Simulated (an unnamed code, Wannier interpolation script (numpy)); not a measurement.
**InTe: Hall response under strain**

How sensitive is the Hall response of InTe to the lattice?

Calculated with the unnamed code; LDA, plane waves, spinors with spin–orbit coupling; Wannier interpolation.

**1. Set-up**

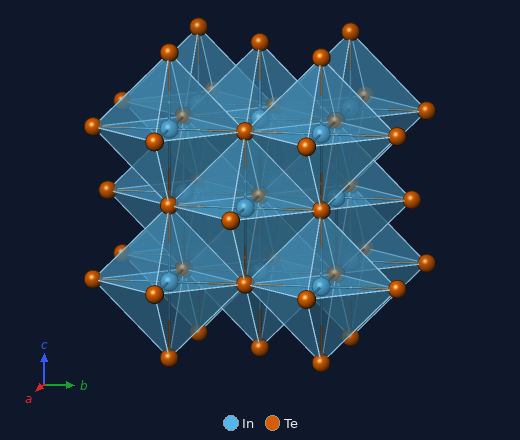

Start, viewed slightly off an axis; indium blue, tellurium orange. This picture shows the conventional cell, with its axes. Some periodic images of atoms are drawn too.

The cell is taken from the Crystallography Open Database. 

**2. Self-consistent run, the unnamed code**

Without spin–orbit coupling the spin Hall conductivity of a non-magnetic crystal vanishes, so the run uses two-component states. It also sets the energy scale for the windows of the Wannier step. A path through the zone is solved too, as a test for the model.

Input file input.yaml:

```yaml
crystal:
  lattice:
    - [0.0, 3.08, 3.08]
    - [3.08, 0.0, 3.08]
    - [3.08, 3.08, 0.0]
  atoms:
    - { symbol: In, position: [0.0, 0.0, 0.0] }
    - { symbol: Te, position: [0.5, 0.5, 0.5] }
kpoints:
  mp_grid: { grid: [6, 6, 6] }
  band_path:
    path:
      - [0.0, 0.0, 0.0]
      - [0.5, 0.0, 0.5]
      - [0.625, 0.25, 0.625]
      - [0.375, 0.375, 0.75]
      - [0.0, 0.0, 0.0]
      - [0.5, 0.5, 0.5]
    npoints: 15
scf:
  occupations: { method: fermi_dirac, width: 0.05 }
  n_extra_bands: 9
  max_iter: 120
hamiltonian:
  xc: lda
magnetization:
  noncollinear: true
  spin_orbit: true
output:
  write_bands: true
  eigenvalues: true
checkpoint:
  write: ck
```

Launch:

```
$ dft run input.yaml --threads 4 --pin off --max-ram 9216MiB --backend cpu --events-out ev --progress --plain --runs-dir out
```

Numbers of over 12 decimals in the logs are rounded to 6 here.

The program printed:

```text
scf.n_extra_bands = 9 over 29 filled bands (N_el = 29.0): the run solves 38 bands
Engine: dft, x86_64-unknown-linux-gnu
Pseudopotentials: kind: paw_fr
Pseudopotential: In, paw_fr, valence charge 13, recommended cutoff 420 eV (normal), In.paw#standard-fr
Pseudopotential: Te, paw_fr, valence charge 16, recommended cutoff 420 eV (normal), Te.paw#standard-fr
Functional definition: SPW92
[...]
k-point 0: bands = [... 25 lower, 7.3104, 8.2402, 8.2402, 8.2402, 8.2402, 14.2764, 14.2764, 15.0325, ... 5 higher]
  k-point 1: bands = [... 25 lower, 7.6287, 8.2738, 8.2738, 9.5287, 9.5287, 13.1003, 13.1003, 13.5861, ... 5 higher]
  k-point 2: bands = [... 25 lower, 7.7775, 8.3941, 8.3941, 10.4140, 10.4140, 11.8133, 11.8133, 12.2022, ... 5 higher]
  k-point 15: bands = [... 25 lower, 4.6832, 5.6469, 5.6469, 8.7734, 8.7734, 13.3012, 13.3012, 13.6481, ... 5 higher]
[key lines of the parts left out:]
SCF converged after 8 iterations
Magnetization: |M| = 0.0000 μB,  M = (+0.0000, +0.0000, +0.0000) μB
Free energy (F): -12289.343282 eV
Fermi energy:    9.349491 eV
```

Elapsed: 5.3 s, on 4 threads of AMD EPYC 9R14 (Zen 4), shared host; peak memory 0.62 GiB.

This step gave:

| Property | Result |
| --- | --- |
| Fermi energy | 9.349 eV |

The run, held to time reversal, converged; its Fermi energy lies at 9.35 eV on this program's zero.

**3. Overlaps and projections**

The dense sums are done on a tight-binding model made from this coarse mesh. The frozen window covers the Fermi energy, where the model has to be best; the outer window reaches high to give the trial orbitals states to project on.

Trial orbitals: In 5s, In 5p, Te 5s and Te 5p (16 spinor functions). The windows are counted from the Fermi energy of the run before: outer to 12.3 eV above it, frozen to 1.9 eV.

input.yaml, the sections that differ from step 2:

```yaml
kpoints:
  mp_grid: { grid: [6, 6, 6] }
checkpoint:
  read: ck
output:
  wannier:
    kmesh: [4, 4, 4]
    projections:
      - { species: In, l: s, shell: 5 }
      - { species: In, l: p, shell: 5 }
      - { species: Te, l: s, shell: 5 }
      - { species: Te, l: p, shell: 5 }
    seedname: w
    disentanglement: { window: [-3.25, 21.7], frozen_window: [-3.25, 11.28] }
# crystal, scf, hamiltonian, magnetization: as in step 2
```

The program printed:

```text
[...]
Crystal: 2 atoms, lattice volume = 58.436 Å³
Basis set: ecut = 420 eV, 1139 PW (Γ)
Bands: 38, of which v1, the nominal top of the filled ones, is band 29 counted from 1 (28 counted from 0)
Symmetry: 48 space group operations + 48 with time reversal
[...]
k-points: 16 of 216
Projection manifold: j_resolved (fully-relativistic pseudo-atomic orbitals)
[...]
k-point 0: bands = [... 25 lower, 7.3105, 8.2402, 8.2402, 8.2402, 8.2402, 14.2764, 14.2764, 15.0325, ... 5 higher]
  k-point 1: bands = [... 25 lower, 7.6287, 8.2738, 8.2738, 9.5287, 9.5287, 13.1003, 13.1003, 13.5861, ... 5 higher]
  k-point 2: bands = [... 25 lower, 7.7775, 8.3941, 8.3941, 10.4140, 10.4140, 11.8133, 11.8133, 12.2022, ... 5 higher]
  k-point 15: bands = [... 25 lower, 4.6832, 5.6469, 5.6469, 8.7734, 8.7734, 13.3012, 13.3012, 13.6481, ... 5 higher]
[key lines of the parts left out:]
SCF converged after 3 iterations
Magnetization: |M| = 0.0000 μB,  M = (+0.0000, +0.0000, +0.0000) μB
Free energy (F): -12289.343282 eV
Fermi energy:    9.349501 eV
```

Elapsed: 8.4 s, on 4 threads; peak memory 0.66 GiB; 28 s of CPU time.

The run wrote the overlaps, projections and energies for the next step.

**4. Sums over the zone**

The spin Berry curvature peaks sharply where spin–orbit coupling splits states near the Fermi energy, so the sum is repeated on finer meshes, and a temperature smooths the occupation step.

A script picks the subspace from the projections, lowers the spread by a short descent, and takes spin and orbital operators from the orthonormalised projections. Pairs of states closer than 0.02 eV are damped in the spin and orbital sums (the key broadening serves the optics alone). Meshes are rounded to multiples of the Wannier mesh, and the results are averaged over the point group, which imposes its zeros and equalities. The tops of the windows are set anew from the energies on the Wannier mesh. 

Input file berry.in:

```
seed = w
model = projections
fermi_energy = 9.34949
temperature = 300
threads = 4
electrons = 9
meshes = 28 28 28  60 60 60  88 88 88
reduce_mesh = true
outer_window = -3.25 19.39
frozen_window = -3.25 11.53
subspace_iterations = 15
spread_steps = 150
start = atomic
broadening = 0.05
bands_file = bands.tsv
path = 0 0 0  0.5 0 0.5  0.625 0.25 0.625  0.375 0.375 0.75  0 0 0  0.5 0.5 0.5
check_window = 1.5
```

Launch:

```
$ python berry.py berry.in
```

The program printed:

```text
Wannier interpolation of Berry-phase quantities

 bands 50, functions 16, k-points 64 (4 4 4), neighbours 8
 states in the outer window: 18 to 28; frozen: 10 to 12
 subspace: Omega_I = 27.1890 A^2 after 12 iterations; least singular value of the projections 4.43e-01; spread descent 14 steps; share on the trial orbitals 0.9985
 total spread 38.9551 A^2
   n      centre (A)                     spread (A^2)
   1    0.0000    0.0000    0.0000     1.8329
   2    0.0000    0.0000    0.0000     1.8329
   3    0.0000    0.0000    0.0000     3.1841
   4    0.0000    0.0000    0.0000     3.1841
   5    0.0000    0.0000    0.0000     3.1841
   6    0.0000    0.0000    0.0000     3.1841
[...]
sums are averaged over 96 operations of the point group (48 with time reversal)
 Fermi level of the model for 9 electrons at 300 K: 9.5272 eV (+178 meV from the typed one)

 bands on the path within 1.5 eV of the Fermi level: miss against the run's own, r.m.s. 15.9 meV, largest 49 meV (338 levels)
 model ready after 2 s

 anomalous Hall conductivity at the Fermi level (S/cm)
   mesh            T = 0: yz          zx          xy    |  T: yz          zx          xy       seconds   points summed
   28   28   28          0.0         0.0         0.0  |         0.0         0.0         0.0       2.7     21952
   60   60   60          0.0         0.0         0.0  |         0.0         0.0         0.0       1.1      7680
   88   88   88          0.0         0.0         0.0  |         0.0         0.0         0.0       2.6     20992
 mesh 28 28 28: spin Hall z:xy x:yz y:zx      66.8      66.8      66.8; orbital    -624.2    -624.2    -624.2; Nernst   0.000   0.000   0.000
 mesh 60 60 60: spin Hall z:xy x:yz y:zx      66.6      66.6      66.6; orbital    -624.0    -624.0    -624.0; Nernst   0.000   0.000   0.000
 mesh 88 88 88: spin Hall z:xy x:yz y:zx      66.6      66.6      66.6; orbital    -623.9    -623.9    -623.9; Nernst   0.000   0.000   0.000
 largest part removed by the averaging on the shifted mesh 28 28 28 (noise of model and mesh): ahc 0, shc 0, ohc 1

 at the Fermi level, T = 300 K: states below 9.000, density of states 0.881 /eV a cell
[...]
plasma energies xx yy zz (eV):    6.806    6.806    6.806
[...]
spin Hall conductivity ((hbar/e) S/cm); rows current, columns field
   x         0.0        0.0        0.0
             0.0        0.0       66.6
             0.0      -66.6        0.0
   y         0.0        0.0      -66.6
             0.0        0.0        0.0
            66.6        0.0        0.0
   z         0.0       66.6        0.0
           -66.6        0.0        0.0
             0.0        0.0        0.0
 orbital (atom-centred) Hall conductivity ((hbar/e) S/cm); rows current, columns field
   x         0.0        0.0        0.0
             0.0        0.0     -623.9
             0.0      623.9        0.0
   y         0.0        0.0      623.9
             0.0        0.0        0.0
          -623.9        0.0        0.0
   z         0.0     -623.9        0.0
           623.9        0.0        0.0
             0.0        0.0        0.0
[...]
done after 8 s
```

Run time: 8.7 s. Hardware: 4 threads; peak memory 0.15 GiB; 29 s of CPU time.

Counting electrons on the dense mesh moves the Fermi energy by +178 meV from the typed one; the mesh and smearing of the self-consistent run and the miss of the model all enter. All sums of the script use the moved value.

The model follows the run's bands within 1.5 eV of the Fermi energy to 16 meV r.m.s. and 49 meV at worst, inside the 50 and 400 meV that were set as limits.

On the meshes from coarse to fine the spin Hall component z:xy at 300 K reads 67, 67 and 67 (hbar/e) S/cm. The last step changes it by under 1 %, so at the Fermi energy the sum has settled for this model.

T = 300 K, mesh [88, 88, 88]. The spin Hall conductivity, z:xy = x:yz = y:zx by shift of the Fermi energy, zero at the neutral filling:

```csv
shift of the Fermi energy (eV),"spin Hall conductivity, z:xy = x:yz = y:zx ((hbar/e) S/cm)"
-1.4,264
-1.2,76.3
-1.0,71.6
-0.8,72.8
-0.6,71.4
-0.4,69.2
-0.2,67.1
0.0,66.6
0.2,72
0.4,89
0.6,111
0.8,147
1.0,218
1.2,458
1.4,557
```

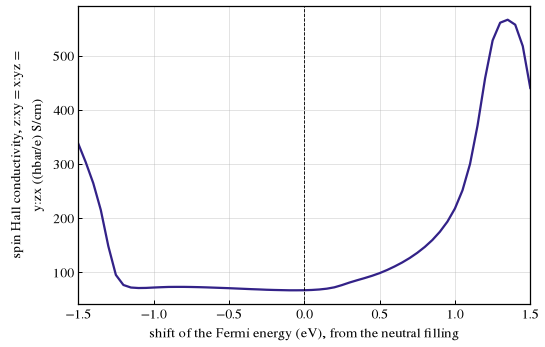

Spin Hall conductivity, z:xy = x:yz = y:zx against shift of the Fermi energy.

**5. Self-consistent run, the unnamed code**

The cell is changed (axial strain -0.040, counted from the unstrained cell), and the chain is run anew.

The cell differs from the one that the last finished run ended in (a 4.356 → 4.316 Å, b 4.356 → 4.316 Å, c 4.356 → 4.446 Å, α 60.0 → 59.0°, β 60.0 → 59.0°, γ 60.0 → 62.0°).

input.yaml, the sections that differ from step 3:

```yaml
crystal:
  lattice:
    - [0.0, 3.14351184, 2.9568]
    - [3.14351184, 0.0, 2.9568]
    - [3.14351184, 3.14351184, 0.0]
  atoms:
    - { symbol: In, position: [0.0, 0.0, 0.0] }
    - { symbol: Te, position: [0.5, 0.5, 0.5] }
kpoints:
  mp_grid: { grid: [6, 6, 6] }
  band_path:
    path:
      - [0.0, 0.0, 0.0]
      - [0.0, 0.5, 0.5]
      - [0.25, 0.75, 0.5]
      - [0.0, 0.5, 0.0]
      - [0.0, 0.0, 0.0]
      - [0.5, 0.5, 0.0]
    npoints: 15
output:
  write_bands: true
  eigenvalues: true
checkpoint:
  write: ck
# scf, hamiltonian, magnetization: as in step 3
```

Launch:

```
$ dft run input.yaml --threads 4 --pin off --max-ram 9216MiB --backend cpu --events-out ev --progress --plain --runs-dir out
```

The program printed:

```text
[...]
Crystal: 2 atoms, lattice volume = 58.436 Å³
Basis set: ecut = 420 eV, 1169 PW (Γ)
Bands: 38, of which v1, the nominal top of the filled ones, is band 29 counted from 1 (28 counted from 0)
Symmetry: 16 space group operations + 16 with time reversal
[...]
k-points: 30 of 216
Projection manifold: j_resolved (fully-relativistic pseudo-atomic orbitals)
[...]
k-point 0: bands = [... 25 lower, 7.2035, 8.1234, 8.1234, 8.4304, 8.4304, 13.9835, 13.9835, 14.5335, ... 5 higher]
  k-point 1: bands = [... 25 lower, 7.6166, 8.2955, 8.2955, 9.5436, 9.5436, 12.8415, 12.8415, 13.2362, ... 5 higher]
  k-point 2: bands = [... 25 lower, 7.7723, 8.3867, 8.3867, 10.4356, 10.4356, 11.6404, 11.6404, 11.9230, ... 5 higher]
  k-point 29: bands = [... 25 lower, 5.2380, 5.9379, 5.9379, 6.3988, 6.3988, 12.2205, 12.2205, 15.8233, ... 5 higher]
[key lines of the parts left out:]
SCF converged after 6 iterations
Magnetization: |M| = 0.0000 μB,  M = (+0.0000, +0.0000, +0.0000) μB
Free energy (F): -12289.320605 eV
Fermi energy:    9.444320 eV
```

Run time: 6.1 s. Hardware: 4 threads; peak memory 0.64 GiB.

Numbers from this step:

- Fermi energy: 9.444 eV

The run, held to time reversal, converged; its Fermi energy lies at 9.44 eV on this program's zero.

**6. Overlaps and projections**

The Wannier step is made anew for this run.

Trial orbitals: In 5s, In 5p, Te 5s and Te 5p (16 spinor functions). The windows are counted from the Fermi energy of the run before: outer to 12.8 eV above it, frozen to 2.0 eV.

input.yaml, the sections that differ from step 5:

```yaml
kpoints:
  mp_grid: { grid: [6, 6, 6] }
checkpoint:
  read: ck
output:
  wannier:
    kmesh: [4, 4, 4]
    projections:
      - { species: In, l: s, shell: 5 }
      - { species: In, l: p, shell: 5 }
      - { species: Te, l: s, shell: 5 }
      - { species: Te, l: p, shell: 5 }
    seedname: w
    disentanglement:
      window: [-3.25, 22.2]
      frozen_window: [-3.25, 11.47]
      conv_tol: 1.0e-07
      mix: 0.5
    minimise: true
    conv_tol: 1.0e-05
    max_iter: 1500
    write_tb: true
# crystal, scf, hamiltonian, magnetization: as in step 5
```

The program printed:

```text
[...]
Crystal: 2 atoms, lattice volume = 58.436 Å³
Basis set: ecut = 420 eV, 1169 PW (Γ)
Bands: 38, of which v1, the nominal top of the filled ones, is band 29 counted from 1 (28 counted from 0)
Symmetry: 16 space group operations + 16 with time reversal
[...]
k-points: 30 of 216
Projection manifold: j_resolved (fully-relativistic pseudo-atomic orbitals)
[...]
k-point 2: bands = [... 25 lower, 7.7723, 8.3867, 8.3867, 10.4356, 10.4356, 11.6404, 11.6404, 11.9230, ... 5 higher]
  k-point 29: bands = [... 25 lower, 5.2380, 5.9379, 5.9379, 6.3988, 6.3988, 12.2205, 12.2205, 15.8233, ... 5 higher]
Wannier search: line search 1 of at most 1500: gauge-dependent spread (as the search counts it) 11.5452034 Å², largest recent change 2.6e0 Å² and fall left 1.7e-2 Å² against conv_tol 1.0e-5 Å², 0 stops escaped
[key lines of the parts left out:]
SCF converged after 3 iterations
Magnetization: |M| = 0.0000 μB,  M = (+0.0000, +0.0000, +0.0000) μB
Free energy (F): -12289.320605 eV
Fermi energy:    9.444329 eV
```

The job ended after 13 s (4 threads; peak memory 0.68 GiB).

This step gave:

* gauge-invariant spread: 25.14 Å²
* total spread: 31.39 Å²
* line searches of the spread: 69
* subspace iterations: 36
* mean miss of frozen states between mesh points: 0.01187 eV

The run warns that some states missed the solver's threshold; the test on the path below shows whether that reached the model.

**7. Berry-phase sums**

The script again builds its own model from the overlaps and sums it.

Input file berry.in:

```
seed = w
model = projections
fermi_energy = 9.44432
temperature = 300
threads = 4
electrons = 9
meshes = 28 28 28  60 60 60  88 88 88
reduce_mesh = true
outer_window = -3.25 19.97
frozen_window = -3.25 11.72
subspace_iterations = 15
spread_steps = 150
start = atomic
broadening = 0.1
bands_file = bands.tsv
path = 0 0 0  0 0.5 0.5  0.25 0.75 0.5  0 0.5 -0  0 0 0  0.5 0.5 0
check_window = 1.5
```

Launch:

```
$ python berry.py berry.in
```

The program printed:

```text
Wannier interpolation of Berry-phase quantities

 bands 50, functions 16, k-points 64 (4 4 4), neighbours 12
 states in the outer window: 18 to 28; frozen: 10 to 14
 subspace: Omega_I = 27.0224 A^2 after 15 iterations; least singular value of the projections 3.96e-01; spread descent 15 steps; share on the trial orbitals 0.9969
 total spread 38.6981 A^2
   n      centre (A)                     spread (A^2)
   1    0.0000    0.0000    0.0000     1.8256
   2    0.0000    0.0000    0.0000     1.8256
   3    0.0000    0.0000    0.0000     3.1424
   4    0.0000    0.0000    0.0000     3.1424
   5    0.0000    0.0000    0.0000     3.1193
   6    0.0000    0.0000    0.0000     3.1193
[...]
sums are averaged over 32 operations of the point group (16 with time reversal)
 Fermi level of the model for 9 electrons at 300 K: 9.4989 eV (+55 meV from the typed one)

 bands on the path within 1.5 eV of the Fermi level: miss against the run's own, r.m.s. 27.5 meV, largest 110 meV (334 levels)
 model ready after 3 s

 anomalous Hall conductivity at the Fermi level (S/cm)
   mesh            T = 0: yz          zx          xy    |  T: yz          zx          xy       seconds   points summed
   28   28   28          0.0         0.0         0.0  |         0.0         0.0         0.0       2.7     21952
   60   60   60          0.0         0.0         0.0  |         0.0         0.0         0.0       2.2     18432
   88   88   88          0.0         0.0         0.0  |         0.0         0.0         0.0       6.3     53376
 mesh 28 28 28: spin Hall z:xy x:yz y:zx      70.3      66.6      63.4; orbital    -531.8    -673.6    -636.2; Nernst   0.000   0.000   0.000
 mesh 60 60 60: spin Hall z:xy x:yz y:zx      70.4      66.4      63.2; orbital    -532.2    -674.2    -636.0; Nernst   0.000   0.000   0.000
 mesh 88 88 88: spin Hall z:xy x:yz y:zx      70.4      66.4      63.2; orbital    -532.1    -674.0    -636.2; Nernst   0.000   0.000   0.000
 largest part removed by the averaging on the shifted mesh 28 28 28 (noise of model and mesh): ahc 0, shc 0, ohc 2

 at the Fermi level, T = 300 K: states below 8.999, density of states 1.042 /eV a cell
[...]
plasma energies xx yy zz (eV):    5.845    5.845    7.639
[...]
spin Hall conductivity ((hbar/e) S/cm); rows current, columns field
   x         0.0        0.0        0.0
             0.0        0.0       66.4
             0.0      -63.2        0.0
   y         0.0        0.0      -66.4
             0.0        0.0        0.0
            63.2        0.0        0.0
   z         0.0       70.4        0.0
           -70.4        0.0        0.0
             0.0        0.0        0.0
 orbital (atom-centred) Hall conductivity ((hbar/e) S/cm); rows current, columns field
   x         0.0        0.0        0.0
             0.0        0.0     -674.0
             0.0      636.2        0.0
   y         0.0        0.0      674.0
             0.0        0.0        0.0
          -636.2        0.0        0.0
   z         0.0     -532.1        0.0
           532.1        0.0        0.0
             0.0        0.0        0.0
[...]
done after 14 s
```

Wall time 15 s (4 threads); peak memory 0.2 GiB.

Counting electrons on the dense mesh moves the Fermi energy by +55 meV from the typed one; the mesh and smearing of the self-consistent run and the miss of the model all enter. All sums of the script use the moved value.

The model follows the run's bands within 1.5 eV of the Fermi energy to 28 meV r.m.s. and 110 meV at worst, inside the 50 and 400 meV that were set as limits.

On the meshes from coarse to fine the spin Hall component z:xy at 300 K reads 70, 70 and 70 (hbar/e) S/cm. The last step changes it by under 1 %, so at the Fermi energy the sum has settled for this model.

[end of part 1 of 2]

[Logs and program files are shortened in this print: banners, set-up blocks, solver, clock and traceback lines can be left out without a mark of their own.]

[Logs are printed without paths, hosts, clocks, repeated set-up lines and the standing remarks that a program may print on its own settings, such as how far it seeks lower states.]

[Hosts, paths, dates, database ids (printed as entryN), source tags and the programs' standing remarks are cut or masked in the printed files.]

[Where a cell is said to come from a database of computed structures, the database is the Materials Project.]

[Lattice constants of own cells that a recipe calls measured were typed without a cited source.]
